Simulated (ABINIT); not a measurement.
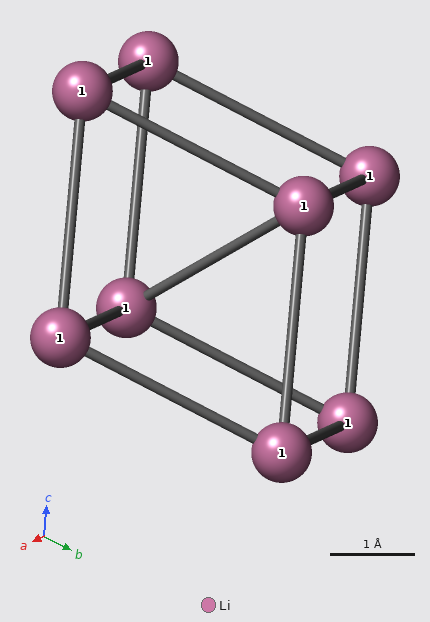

Fig. 1: The input geometry (ball-and-stick view of the cell of the calculation, seen slightly off an axis; atoms are numbered from 1 in the order of the input).

**Li: positron calculation (part 1 of 2)**

The run: positron calculation of Li (1 atom in the cell). Method and program: Kohn-Sham DFT of a periodic cell, LDA, JTH PAW LDA v2.0, no spin polarisation (ABINIT 10.8.3).

The structure derives from an entry of the Crystallography Open Database. Some settings of this run were made unusual or wrong on purpose.

Input file
```
ndtset 2

pp_dirpath "./"
pseudos "Li.LDA_PW-JTH.xml"

structure "poscar:POSCAR"
natom 1

ecut 13.0
pawecutdg 26.0

ixc 7

nstep 75

iomode 3
prteig 0
prtebands 0
prtwf 0

kptopt1 1
ngkpt1 8 8 8
nshiftk1 1
shiftk1 0.0 0.0 0.0
nband1 6
occopt1 7
tsmear1 0.136 eV
tolvrs1 1.0e-10
prtden1 1

positron2 1
ixcpositron2 11
getden2 1
kptopt2 0
nkpt2 1
kpt2 0.0 0.0 0.0
nband2 8
occopt2 1
posocc2 1.0
toldfe2 1.0e-7
nline2 10
nnsclo2 2
optforces2 0
optstress2 0
prtden2 0
```

File POSCAR
```
Li
1.0
   -1.7546500000      1.7546500000      1.7546500000
    1.7546500000     -1.7546500000      1.7546500000
    1.7546500000      1.7546500000     -1.7546500000
Li
1
Direct
    0.0000000000      0.0000000000      0.0000000000  Li
```

Machine: 1 thread of Arm Neoverse V1, 24 GiB of memory available, shared host.

Launch command:
```bash
abinit run.abi > log 2>&1
```

The program's output
```
.Version 10.8.3 of ABINIT
 DATASET    1 : space group Im -3 m (#229); Bravais cI (body-center cubic)
================================================================================
 Values of the parameters that define the memory need for DATASET  1.
     intxc =       0    ionmov =       0      iscf =      17    lmnmax =       9
     lnmax =       5     mgfft =      20  mpssoang =       2    mqgrid =    3001
     natom =       1  nloc_mem =       2    nspden =       1   nspinor =       1
    nsppol =       1      nsym =      48    n1xccc =       1    ntypat =       1
    occopt =       7   xclevel =       1
       mpw =         337          nfft =        8000          nkpt =          29
 PAW method is used; the additional fine FFT grid is defined by:
   mgfftf=        30    nfftf =     27000
================================================================================
================================================================================

 DATASET    2 : space group Im -3 m (#229); Bravais cI (body-center cubic)
================================================================================
 Values of the parameters that define the memory need for DATASET  2.
     intxc =       0    ionmov =       0      iscf =      17    lmnmax =       9
     lnmax =       5     mgfft =      20  mpssoang =       2    mqgrid =    3001
     natom =       1  nloc_mem =       2    nspden =       1   nspinor =       1
    nsppol =       1      nsym =      48    n1xccc =       1    ntypat =       1
    occopt =       1   xclevel =       1
       mpw =         161          nfft =        8000          nkpt =           1
 PAW method is used; the additional fine FFT grid is defined by:
   mgfftf=        30    nfftf =     27000
================================================================================
================================================================================

--------------------------------------------------------------------------------
------------- Echo of variables that govern the present computation ------------
--------------------------------------------------------------------------------
 -outvars: echo values of preprocessed input variables --------
            acell      1.0000000000E+00  1.0000000000E+00  1.0000000000E+00 Bohr
              amu      6.94100000E+00
             ecut      1.30000000E+01 Hartree
           getden1          0
           getden2          1
              ixc           7
      ixcpositron1          1
      ixcpositron2         11
           jdtset        1    2
           kptopt1          1
           kptopt2          0
         kptrlatt        8    0    0      0    8    0      0    0    8
          kptrlen1     4.59451827E+01
          kptrlen2     3.00000000E+01
            natom           1
            nband1          6
            nband2          8
           ndtset           2
            ngfft          20      20      20
          ngfftdg          30      30      30
             nkpt1         29
             nkpt2          1
            nline1          4
            nline2         10
           nnsclo1          0
           nnsclo2          2
            nstep          75
             nsym          48
           ntypat           1
           occopt1          7
           occopt2          1
        optforces1          2
        optforces2          0
        optstress1          1
        optstress2          0
        pawecutdg      2.60000000E+01 Hartree
         positron1          0
         positron2          1
           prtden1          1
           prtden2          0
        prtebands           0
           prteig           0
            prtwf           0
            rprim     -3.3158079468E+00  3.3158079468E+00  3.3158079468E+00
                       3.3158079468E+00 -3.3158079468E+00  3.3158079468E+00
                       3.3158079468E+00  3.3158079468E+00 -3.3158079468E+00
           shiftk1     0.00000000E+00  0.00000000E+00  0.00000000E+00
           shiftk2     5.00000000E-01  5.00000000E-01  5.00000000E-01
          spgroup         229
           toldfe1     0.00000000E+00 Hartree
           toldfe2     1.00000000E-07 Hartree
           tolvrs1     1.00000000E-10
           tolvrs2     0.00000000E+00
           tsmear1     4.99790782E-03 Hartree
           tsmear2     1.00000000E-02 Hartree
            typat      1
           useylm           1
            znucl        3.00000

================================================================================

 chkinp: Checking input parameters for consistency, jdtset=   1.

 chkinp: Checking input parameters for consistency, jdtset=   2.

================================================================================
== DATASET  1 ==================================================================

--- !DatasetInfo
iteration_state: {dtset: 1, }
dimensions: {natom: 1, nkpt: 29, mband: 6, nsppol: 1, nspinor: 1, nspden: 1, mpw: 337, }
cutoff_energies: {ecut:  13.0, pawecutdg:  26.0, }
electrons: {nelect:   3.00000000E+00, charge:   0.00000000E+00, occopt:   7.00000000E+00, tsmear:   4.99790782E-03, }
meta: {optdriver: 0, ionmov: 0, optcell: 0, iscf: 17, paral_kgb: 0, }
...

 Exchange-correlation functional for the present dataset will be:
  LDA: Perdew-Wang 92 LSD fit to Ceperley-Alder data - ixc=7
  J.P.Perdew and Y.Wang, PRB 45, 13244 (1992)

 Real(R)+Recip(G) space primitive vectors, cartesian coordinates (Bohr,Bohr^-1):
 R(1)= -3.3158079  3.3158079  3.3158079  G(1)=  0.0000000  0.1507928  0.1507928
 R(2)=  3.3158079 -3.3158079  3.3158079  G(2)=  0.1507928  0.0000000  0.1507928
 R(3)=  3.3158079  3.3158079 -3.3158079  G(3)=  0.1507928  0.1507928  0.0000000
 Unit cell volume ucvol=  1.4582369E+02 bohr^3
 Angles (23,13,12)=  1.09471221E+02  1.09471221E+02  1.09471221E+02 degrees

 Coarse grid specifications (used for wave-functions):

 getcut: wavevector=  0.0000  0.0000  0.0000  ngfft=  20  20  20
         ecut(hartree)=     13.000   => boxcut(ratio)=   2.15093

 Fine grid specifications (used for densities):

 getcut: wavevector=  0.0000  0.0000  0.0000  ngfft=  30  30  30
         ecut(hartree)=     26.000   => boxcut(ratio)=   2.27572

 getcut : COMMENT -
  Note that boxcut > 2.2 ; recall that boxcut=Gcut(box)/Gcut(sphere) = 2
  is sufficient for exact treatment of convolution.
  Such a large boxcut is a waste : you could raise ecut
  e.g. ecut=   33.662958 Hartrees makes boxcut=2

--- Pseudopotential description ------------------------------------------------
- pspini: atom type   1  psp file is ./Li.LDA_PW-JTH.xml
 Pseudopotential format is: paw10
 basis_size (lnmax)=  5 (lmn_size=  9), orbitals=   0   0   0   1   1
 Spheres core radius: rc_sph= 1.60264751
 Shapefunction is BESSEL type: shapef(r,l)=aa(1,l)*jl(q(1,l)*r)+aa(2,l)*jl(q(2,l)*r)
 Radius for shape functions =  1.30023672
 Compensation charge density is not taken into account in XC energy/potential

   1.80932939E+01                                ecore*ucvol(ha*bohr**3)
--------------------------------------------------------------------------------

================================================================================

--- !BeginCycle
iteration_state: {dtset: 1, }
solver: {iscf: 17, nstep: 75, nline: 4, wfoptalg: 10, }
tolerances: {tolvrs: 1.00E-10, }
...

     iter   Etot(hartree)      deltaE(h)  residm     nres2
 ETOT  1  -7.4072901106135    -7.407E+00 8.242E-01 3.330E-02
 ETOT  2  -7.4079998960243    -7.098E-04 2.269E-03 3.375E-03
 ETOT  3  -7.4079409223291     5.897E-05 5.004E-04 1.406E-03
 ETOT  4  -7.4079342970664     6.625E-06 1.429E-04 6.393E-06
 ETOT  5  -7.4079343254397    -2.837E-08 2.796E-05 4.158E-07
 ETOT  6  -7.4079343210527     4.387E-09 1.692E-05 1.935E-08
 ETOT  7  -7.4079343206205     4.321E-10 1.513E-05 1.262E-09
 ETOT  8  -7.4079343206244    -3.891E-12 7.641E-06 4.397E-11

 At SCF step    8       nres2   =  4.40E-11 < tolvrs=  1.00E-10 =>converged.

 Cartesian components of stress tensor (hartree/bohr^3)
  sigma(1 1)=  6.56265621E-05  sigma(3 2)=  0.00000000E+00
  sigma(2 2)=  6.56265621E-05  sigma(3 1)=  0.00000000E+00
  sigma(3 3)=  6.56265621E-05  sigma(2 1)=  0.00000000E+00

--- !ResultsGS
iteration_state: {dtset: 1, }
comment   : Summary of ground state results
lattice_vectors:
- [ -3.3158079,   3.3158079,   3.3158079, ]
- [  3.3158079,  -3.3158079,   3.3158079, ]
- [  3.3158079,   3.3158079,  -3.3158079, ]
lattice_lengths: [   5.74315,    5.74315,    5.74315, ]
lattice_angles: [109.471, 109.471, 109.471, ] # degrees, (23, 13, 12)
lattice_volume:   1.4582369E+02
convergence: {deltae: -3.891E-12, res2:  4.397E-11, residm:  7.641E-06, diffor: null, }
etotal    :  -7.40793432E+00
entropy   :   0.00000000E+00
fermie    :  -1.42827847E-02
cartesian_stress_tensor: # hartree/bohr^3
- [  6.56265621E-05,   0.00000000E+00,   0.00000000E+00, ]
- [  0.00000000E+00,   6.56265621E-05,   0.00000000E+00, ]
- [  0.00000000E+00,   0.00000000E+00,   6.56265621E-05, ]
pressure_GPa:  -1.9308E+00
xred      :
- [  0.0000E+00,   0.0000E+00,   0.0000E+00, Li]
cartesian_forces: # hartree/bohr
- [ -0.00000000E+00,  -0.00000000E+00,  -0.00000000E+00, ]
force_length_stats: {min:   0.00000000E+00, max:   0.00000000E+00, mean:   0.00000000E+00, }
...

 Integrated electronic density in atomic spheres:
 ------------------------------------------------
 Atom  Sphere_radius  Integrated_density
    1        1.60265          2.04526083

================================================================================

 ----iterations are completed or convergence reached----

 Mean square residual over all n,k,spin=   89.553E-09; max=  76.410E-07
 reduced coordinates (array xred) for    1 atoms
       0.000000000000      0.000000000000      0.000000000000
 rms dE/dt=  0.0000E+00; max dE/dt=  0.0000E+00; dE/dt below (all hartree)
    1       0.000000000000      0.000000000000      0.000000000000
```
